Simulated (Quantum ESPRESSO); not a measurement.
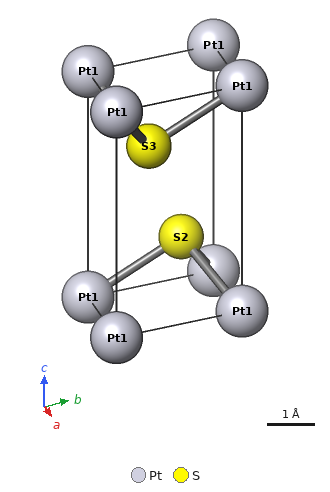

Figure 1. The structure (ball-and-stick view of the cell of the calculation, seen slightly off an axis; atoms are numbered from 1 in the order of the input). An atom can appear more than once, as a periodic image.

**Run report: PtS2, single-point calculation (part 1 of 3)**

The run: single-point calculation of PtS2 (P-3m1, 3 atoms in the cell). Method and program: Kohn-Sham DFT of a periodic cell, PBE, DFT+U, GBRV 1.5 PBE, spin-polarised (Quantum ESPRESSO 7.5).

The structure derives from an entry of the Crystallography Open Database.

**Input**
```
&CONTROL
  calculation = 'scf'
  prefix = 'pwscf'
  outdir = './tmp'
  pseudo_dir = './pseudo'
  tprnfor = .true.
  disk_io = 'nowf'
/
&SYSTEM
  ibrav = 0
  nat = 3
  ntyp = 2
  ecutwfc = 45
  ecutrho = 360
  nbnd = 24
  occupations = 'smearing'
  smearing = 'gaussian'
  degauss = 0.00367493
  nspin = 2
  starting_magnetization(1) = 0.25
  starting_magnetization(2) = 0
  nosym = .true.
/
&ELECTRONS
  conv_thr = 7.5d-07
  electron_maxstep = 100
  mixing_beta = 0.7
  mixing_ndim = 20
  startingpot = 'file'
  mixing_fixed_ns = 5
/
ATOMIC_SPECIES
Pt   195.0840 pt_pbe_v1.4.uspp.F.UPF
S     32.0600 s_pbe_v1.4.uspp.F.UPF
CELL_PARAMETERS angstrom
   3.5431995400    0.0000000000    0.0000000000
  -1.7715997700    3.0685008100    0.0000000000
   0.0000000000    0.0000000000    5.0388000900
ATOMIC_POSITIONS crystal
Pt     0.0000000000    0.0000000000    0.0000000000
S      0.3333333333    0.6666666667    0.2500000000
S      0.6666666667    0.3333333333    0.7500000000
K_POINTS automatic
5 5 3 0 0 0
HUBBARD {atomic}
U Pt-5d 7.0
```

**File start.in**
```
&CONTROL
  calculation = 'scf'
  prefix = 'pwscf'
  outdir = './tmp'
  pseudo_dir = './pseudo'
  disk_io = 'nowf'
/
&SYSTEM
  ibrav = 0
  nat = 3
  ntyp = 2
  ecutwfc = 45
  ecutrho = 360
  nbnd = 24
  occupations = 'smearing'
  smearing = 'gaussian'
  degauss = 0.00367493
  nspin = 2
  starting_magnetization(1) = 0.25
  starting_magnetization(2) = 0
  nosym = .true.
/
&ELECTRONS
  conv_thr = 7.5d-07
  electron_maxstep = 1
  mixing_beta = 0.7
  mixing_ndim = 20
  scf_must_converge = .false.
/
ATOMIC_SPECIES
Pt   195.0840 pt_pbe_v1.4.uspp.F.UPF
S     32.0600 s_pbe_v1.4.uspp.F.UPF
CELL_PARAMETERS angstrom
   3.5431995400    0.0000000000    0.0000000000
  -1.7715997700    3.0685008100    0.0000000000
   0.0000000000    0.0000000000    5.0388000900
ATOMIC_POSITIONS crystal
Pt     0.0000000000    0.0000000000    0.0000000000
S      0.3333333333    0.6666666667    0.2500000000
S      0.6666666667    0.3333333333    0.7500000000
K_POINTS automatic
5 5 3 0 0 0
HUBBARD {atomic}
U Pt-5d 7.0
```

Machine: 2 threads of Intel Xeon (Sapphire Rapids), 16 GiB of memory available, shared host.

Launch command:
```bash
OMP_NUM_THREADS=1 mpirun -n 2 pw.x -nk 2 -in start.in > start.out
cp occup.txt tmp/pwscf.save/occup.txt
OMP_NUM_THREADS=1 mpirun -n 2 pw.x -nk 2 -in pw.in > pw.out
```

**Log**
```
This program is part of the open-source Quantum ESPRESSO suite
     for quantum simulation of materials; please cite
         "P. Giannozzi et al., J. Phys.:Condens. Matter 21 395502 (2009);
         "P. Giannozzi et al., J. Phys.:Condens. Matter 29 465901 (2017);
         "P. Giannozzi et al., J. Chem. Phys. 152 154105 (2020);
          URL
     in publications or presentations arising from this work. More details at

     K-points division:     npool     =       2
     Subspace diagonalization in iterative solution of the eigenvalue problem:
     a serial algorithm will be used

     G-vector sticks info
     --------------------
     sticks:   dense  smooth     PW     G-vecs:    dense   smooth      PW
     Sum        1111     559    163                42615    15071    2561

     Using Slab Decomposition

     bravais-lattice index     =            0
     lattice parameter (alat)  =       6.6957  a.u.
     unit-cell volume          =     369.6967 (a.u.)^3
     number of atoms/cell      =            3
     number of atomic types    =            2
     number of electrons       =        28.00
     number of Kohn-Sham states=           24
     kinetic-energy cutoff     =      45.0000  Ry
     charge density cutoff     =     360.0000  Ry
     scf convergence threshold =      7.5E-07
     mixing beta               =       0.7000
     number of iterations used =           20  plain     mixing
     Exchange-correlation=  SLA  PW   PBX  PBC
                           (   1   4   3   4   0   0   0)
     Hubbard projectors: atomic
     Hubbard parameters of DFT+U (Dudarev formulation) in eV:
     U(Pt-5d) =  7.0000

     Internal variables: lda_plus_u =T, lda_plus_u_kind = 0

     Internal variables: orbital_resolved =F, hub_pot_fix =F, apply_U = F

     celldm(1)=   6.695677  celldm(2)=   0.000000  celldm(3)=   0.000000
     celldm(4)=   0.000000  celldm(5)=   0.000000  celldm(6)=   0.000000

     crystal axes: (cart. coord. in units of alat)
               a(1) = (   1.000000   0.000000   0.000000 )
               a(2) = (  -0.500000   0.866025   0.000000 )
               a(3) = (   0.000000   0.000000   1.422105 )

     reciprocal axes: (cart. coord. in units 2 pi/alat)
               b(1) = (  1.000000  0.577350 -0.000000 )
               b(2) = (  0.000000  1.154701  0.000000 )
               b(3) = (  0.000000 -0.000000  0.703183 )

     PseudoPot. # 1 for Pt read from file:
     pt_pbe_v1.4.uspp.F.UPF
     Pseudo is Ultrasoft + core correction, Zval = 16.0
     Generated by new atomic code, or converted to UPF format
     Using radial grid of  985 points,  6 beta functions with:
                l(1) =   0
                l(2) =   0
                l(3) =   1
                l(4) =   1
                l(5) =   2
                l(6) =   2
     Q(r) pseudized with  8 coefficients,  rinner =    1.300   1.300   1.300
                                                       1.300   1.300

     PseudoPot. # 2 for S  read from file:
     s_pbe_v1.4.uspp.F.UPF
     Pseudo is Ultrasoft + core correction, Zval =  6.0
     Generated by new atomic code, or converted to UPF format
     Using radial grid of  907 points,  6 beta functions with:
                l(1) =   0
                l(2) =   0
                l(3) =   1
                l(4) =   1
                l(5) =   2
                l(6) =   2
     Q(r) pseudized with  8 coefficients,  rinner =    1.300   1.300   1.300
                                                       1.300   1.300

     atomic species   valence    mass     pseudopotential
     Pt               16.00   195.08400     Pt( 1.00)
     S                 6.00    32.06000     S ( 1.00)

     Starting magnetic structure
     atomic species   magnetization
     Pt              0.250
     S               0.000

     No symmetry found

   Cartesian axes

     site n.     atom                  positions (alat units)
         1        Pt     tau(   1) = (   0.0000000   0.0000000   0.0000000  )
         2        S      tau(   2) = (  -0.0000000   0.5773503   0.3555261  )
         3        S      tau(   3) = (   0.5000000   0.2886751   1.0665784  )

     number of k points=    38  Gaussian smearing, width (Ry)=  0.0037
                       cart. coord. in units 2pi/alat
        k(    1) = (   0.0000000   0.0000000   0.0000000), wk =   0.0133333
        k(    2) = (   0.0000000   0.0000000   0.2343944), wk =   0.0266667
        k(    3) = (   0.0000000   0.2309401   0.0000000), wk =   0.0266667
        k(    4) = (   0.0000000   0.2309401   0.2343944), wk =   0.0266667
        k(    5) = (   0.0000000   0.2309401  -0.2343944), wk =   0.0266667
        k(    6) = (   0.0000000   0.4618802   0.0000000), wk =   0.0266667
        k(    7) = (   0.0000000   0.4618802   0.2343944), wk =   0.0266667
        k(    8) = (   0.0000000   0.4618802  -0.2343944), wk =   0.0266667
        k(    9) = (   0.2000000   0.1154701   0.0000000), wk =   0.0266667
        k(   10) = (   0.2000000   0.1154701   0.2343944), wk =   0.0266667
        k(   11) = (   0.2000000   0.1154701  -0.2343944), wk =   0.0266667
        k(   12) = (   0.2000000   0.3464102   0.0000000), wk =   0.0266667
        k(   13) = (   0.2000000   0.3464102   0.2343944), wk =   0.0266667
        k(   14) = (   0.2000000   0.3464102  -0.2343944), wk =   0.0266667
        k(   15) = (   0.2000000   0.5773503   0.0000000), wk =   0.0266667
        k(   16) = (   0.2000000   0.5773503   0.2343944), wk =   0.0266667
        k(   17) = (   0.2000000   0.5773503  -0.2343944), wk =   0.0266667
        k(   18) = (   0.2000000  -0.3464102   0.0000000), wk =   0.0266667
        k(   19) = (   0.2000000  -0.3464102   0.2343944), wk =   0.0266667
        k(   20) = (   0.2000000  -0.3464102  -0.2343944), wk =   0.0266667
        k(   21) = (   0.2000000  -0.1154701   0.0000000), wk =   0.0266667
        k(   22) = (   0.2000000  -0.1154701   0.2343944), wk =   0.0266667
        k(   23) = (   0.2000000  -0.1154701  -0.2343944), wk =   0.0266667
        k(   24) = (   0.4000000   0.2309401   0.0000000), wk =   0.0266667
        k(   25) = (   0.4000000   0.2309401   0.2343944), wk =   0.0266667
        k(   26) = (   0.4000000   0.2309401  -0.2343944), wk =   0.0266667
        k(   27) = (   0.4000000   0.4618802   0.0000000), wk =   0.0266667
        k(   28) = (   0.4000000   0.4618802   0.2343944), wk =   0.0266667
        k(   29) = (   0.4000000   0.4618802  -0.2343944), wk =   0.0266667
        k(   30) = (   0.4000000   0.6928203   0.0000000), wk =   0.0266667
        k(   31) = (   0.4000000   0.6928203   0.2343944), wk =   0.0266667
        k(   32) = (   0.4000000   0.6928203  -0.2343944), wk =   0.0266667
        k(   33) = (   0.4000000  -0.2309401   0.0000000), wk =   0.0266667
        k(   34) = (   0.4000000  -0.2309401   0.2343944), wk =   0.0266667
        k(   35) = (   0.4000000  -0.2309401  -0.2343944), wk =   0.0266667
        k(   36) = (   0.4000000   0.0000000   0.0000000), wk =   0.0266667
        k(   37) = (   0.4000000   0.0000000   0.2343944), wk =   0.0266667
        k(   38) = (   0.4000000   0.0000000  -0.2343944), wk =   0.0266667

     Dense  grid:    42615 G-vectors     FFT dimensions: (  45,  45,  60)

     Smooth grid:    15071 G-vectors     FFT dimensions: (  30,  30,  45)

     Check: negative core charge=   -0.000001
     Generating pointlists ...
     new r_m :   0.2797 (alat units)  1.8727 (a.u.) for type    1
     new r_m :   0.2797 (alat units)  1.8727 (a.u.) for type    2

     The initial density is read from file :
     ./tmp/pwscf.save/charge-density

     negative rho (up, down):  8.282E-02 7.888E-02
     Number of Hubbard iterations with fixed ns =  5

     STARTING HUBBARD OCCUPATIONS:

     =================== HUBBARD OCCUPATIONS ===================
     ------------------------ ATOM    1 ------------------------
     Tr[ns(  1)] (up, down, total) =   5.00000  1.00010  6.00010
     Atomic magnetic moment for atom   1 =   3.99990
     SPIN  1
     eigenvalues:
       1.000  1.000  1.000  1.000  1.000
     eigenvectors (columns):
       1.000  0.000  0.000  0.000  0.000
       0.000  1.000  0.000  0.000  0.000
       0.000  0.000  1.000  0.000  0.000
       0.000  0.000  0.000  1.000  0.000
       0.000  0.000  0.000  0.000  1.000
     occupation matrix ns (before diag.):
       1.000  0.000  0.000  0.000  0.000
       0.000  1.000  0.000  0.000  0.000
       0.000  0.000  1.000  0.000  0.000
       0.000  0.000  0.000  1.000  0.000
       0.000  0.000  0.000  0.000  1.000
     SPIN  2
     eigenvalues:
      -0.000 -0.000  0.000  0.000  1.000
     eigenvectors (columns):
      -0.535  0.508 -0.316  0.521 -0.292
       0.058  0.723 -0.177 -0.625  0.228
      -0.550  0.107  0.766 -0.029  0.313
       0.616  0.419  0.306  0.543  0.238
      -0.171 -0.178 -0.433  0.208  0.841
     occupation matrix ns (before diag.):
       0.085 -0.067 -0.091 -0.069 -0.246
      -0.067  0.052  0.071  0.054  0.192
      -0.091  0.071  0.098  0.074  0.263
      -0.069  0.054  0.074  0.057  0.200
      -0.246  0.192  0.263  0.200  0.708

     Number of occupied Hubbard levels =    6.0001

     Atomic wfc used for Hubbard projectors are NOT orthogonalized

     Starting wfcs are   20 randomized atomic wfcs +    4 random wfcs

     Self-consistent Calculation

     iteration #  1     ecut=    45.00 Ry     beta= 0.70
     Davidson diagonalization with overlap
     c_bands:  2 eigenvalues not converged
     c_bands:  1 eigenvalues not converged
     c_bands:  1 eigenvalues not converged
     c_bands:  1 eigenvalues not converged
     c_bands:  1 eigenvalues not converged
     c_bands:  3 eigenvalues not converged
     c_bands:  2 eigenvalues not converged
     c_bands:  1 eigenvalues not converged
     c_bands:  1 eigenvalues not converged
     c_bands:  2 eigenvalues not converged
     c_bands:  1 eigenvalues not converged
     c_bands:  1 eigenvalues not converged
     c_bands:  2 eigenvalues not converged
     c_bands:  1 eigenvalues not converged
     c_bands:  1 eigenvalues not converged
     c_bands:  1 eigenvalues not converged
     c_bands:  1 eigenvalues not converged
     c_bands:  1 eigenvalues not converged
     c_bands:  1 eigenvalues not converged
     c_bands:  1 eigenvalues not converged
     c_bands:  1 eigenvalues not converged
     c_bands:  1 eigenvalues not converged
     c_bands:  2 eigenvalues not converged
     c_bands:  2 eigenvalues not converged
     c_bands:  2 eigenvalues not converged
     ethr =  1.00E-05,  avg # of iterations = 19.0

     =================== HUBBARD OCCUPATIONS ===================
     ------------------------ ATOM    1 ------------------------
     Tr[ns(  1)] (up, down, total) =   4.93488  4.90722  9.84210
     Atomic magnetic moment for atom   1 =   0.02765
     SPIN  1
     eigenvalues:
       0.984  0.986  0.986  0.990  0.990
     eigenvectors (columns):
       1.000 -0.000  0.000 -0.000  0.000
       0.000  0.823  0.310  0.208  0.427
      -0.000 -0.310  0.823 -0.427  0.208
       0.000  0.168 -0.445 -0.791  0.386
      -0.000 -0.445 -0.168  0.386  0.791
     occupation matrix ns (before diag.):
       0.984 -0.000  0.000  0.000  0.000
      -0.000  0.987  0.000  0.000  0.002
       0.000  0.000  0.987  0.002 -0.000
       0.000  0.000  0.002  0.989 -0.000
       0.000  0.002 -0.000 -0.000  0.989
     SPIN  2
     eigenvalues:
       0.976  0.978  0.979  0.985  0.990
     eigenvectors (columns):
       0.980  0.001  0.130 -0.001 -0.148
      -0.052 -0.546  0.754  0.176  0.316
       0.105 -0.695 -0.502 -0.434  0.257
      -0.003  0.369  0.339 -0.817  0.285
       0.158  0.287 -0.218  0.337  0.855
     occupation matrix ns (before diag.):
       0.976 -0.000 -0.001 -0.000 -0.002
      -0.000  0.980  0.000  0.000  0.003
      -0.001  0.000  0.980  0.003  0.001
      -0.000  0.000  0.003  0.984  0.001
      -0.002  0.003  0.001  0.001  0.987

     Number of occupied Hubbard levels =    9.8421

     RESET ns to initial values (iter <= mixing_fixed_ns)

     negative rho (up, down):  9.253E-02 9.164E-02

     total energy              =    -253.64853959 Ry
     estimated scf accuracy    <       7.43648740 Ry

     total magnetization       =    -0.03 Bohr mag/cell
     absolute magnetization    =     0.17 Bohr mag/cell

     iteration #  2     ecut=    45.00 Ry     beta= 0.70
     Davidson diagonalization with overlap
     ethr =  1.00E-02,  avg # of iterations =  3.2

     RESET ns to initial values (iter <= mixing_fixed_ns)

     negative rho (up, down):  8.655E-02 8.510E-02

     total energy              =    -252.77901066 Ry
     estimated scf accuracy    <      30.86257079 Ry

     total magnetization       =     1.81 Bohr mag/cell
     absolute magnetization    =     1.86 Bohr mag/cell

     iteration #  3     ecut=    45.00 Ry     beta= 0.70
     Davidson diagonalization with overlap
     ethr =  1.00E-02,  avg # of iterations =  3.0

     RESET ns to initial values (iter <= mixing_fixed_ns)

     negative rho (up, down):  8.722E-02 8.460E-02

     total energy              =    -257.95290749 Ry
     estimated scf accuracy    <       0.19053778 Ry

     total magnetization       =     0.15 Bohr mag/cell
     absolute magnetization    =     1.19 Bohr mag/cell

     iteration #  4     ecut=    45.00 Ry     beta= 0.70
     Davidson diagonalization with overlap
     ethr =  6.80E-04,  avg # of iterations =  2.9

     RESET ns to initial values (iter <= mixing_fixed_ns)

     negative rho (up, down):  8.760E-02 8.457E-02

     total energy              =    -257.98489472 Ry
     estimated scf accuracy    <       0.05081274 Ry

     total magnetization       =     0.21 Bohr mag/cell
     absolute magnetization    =     1.22 Bohr mag/cell

     iteration #  5     ecut=    45.00 Ry     beta= 0.70
     Davidson diagonalization with overlap
     ethr =  1.81E-04,  avg # of iterations =  2.1

     RESET ns to initial values (iter <= mixing_fixed_ns)

     negative rho (up, down):  8.865E-02 8.400E-02

     total energy              =    -257.98417870 Ry
     estimated scf accuracy    <       0.02773772 Ry

     total magnetization       =     0.29 Bohr mag/cell
     absolute magnetization    =     1.28 Bohr mag/cell

     iteration #  6     ecut=    45.00 Ry     beta= 0.70
     Davidson diagonalization with overlap
     ethr =  9.91E-05,  avg # of iterations =  2.1

     negative rho (up, down):  8.865E-02 8.400E-02

     total energy              =    -257.98677019 Ry
     estimated scf accuracy    <       0.67797788 Ry

     total magnetization       =     0.36 Bohr mag/cell
     absolute magnetization    =     1.40 Bohr mag/cell

     iteration #  7     ecut=    45.00 Ry     beta= 0.70
     Davidson diagonalization with overlap
     ethr =  9.91E-05,  avg # of iterations =  1.0

     negative rho (up, down):  8.837E-02 8.347E-02

     total energy              =    -258.02832752 Ry
     estimated scf accuracy    <       0.67776286 Ry

     total magnetization       =     0.36 Bohr mag/cell
     absolute magnetization    =     1.40 Bohr mag/cell

     iteration #  8     ecut=    45.00 Ry     beta= 0.70
     Davidson diagonalization with overlap
     ethr =  9.91E-05,  avg # of iterations =  1.0

     negative rho (up, down):  8.815E-02 8.286E-02

     total energy              =    -258.12320588 Ry
     estimated scf accuracy    <       0.64999691 Ry

     total magnetization       =     0.32 Bohr mag/cell
     absolute magnetization    =     1.36 Bohr mag/cell

     iteration #  9     ecut=    45.00 Ry     beta= 0.70
     Davidson diagonalization with overlap
     ethr =  9.91E-05,  avg # of iterations =  1.1

     negative rho (up, down):  8.786E-02 8.275E-02

     total energy              =    -258.24992479 Ry
     estimated scf accuracy    <       0.57302543 Ry

     total magnetization       =     0.19 Bohr mag/cell
     absolute magnetization    =     1.32 Bohr mag/cell

     iteration # 10     ecut=    45.00 Ry     beta= 0.70
     Davidson diagonalization with overlap
     ethr =  9.91E-05,  avg # of iterations =  1.1

     negative rho (up, down):  8.756E-02 8.281E-02

     total energy              =    -258.34671587 Ry
     estimated scf accuracy    <       0.46706945 Ry

     total magnetization       =     0.10 Bohr mag/cell
     absolute magnetization    =     1.23 Bohr mag/cell

     iteration # 11     ecut=    45.00 Ry     beta= 0.70
     Davidson diagonalization with overlap
     ethr =  9.91E-05,  avg # of iterations =  1.0

     negative rho (up, down):  8.753E-02 8.285E-02

     total energy              =    -258.35947303 Ry
     estimated scf accuracy    <       0.39279741 Ry

     total magnetization       =     0.00 Bohr mag/cell
     absolute magnetization    =     1.13 Bohr mag/cell

     iteration # 12     ecut=    45.00 Ry     beta= 0.70
     Davidson diagonalization with overlap
     ethr =  9.91E-05,  avg # of iterations =  1.0

     negative rho (up, down):  8.748E-02 8.296E-02

     total energy              =    -258.37984056 Ry
     estimated scf accuracy    <       0.38363572 Ry
```

The PBE+U single point behind this (3 atoms in its input) took 77 s of wall time on 2 MPI ranks of Intel Xeon Platinum 8488C (Sapphire Rapids). The machine was shared, so the time is rough.
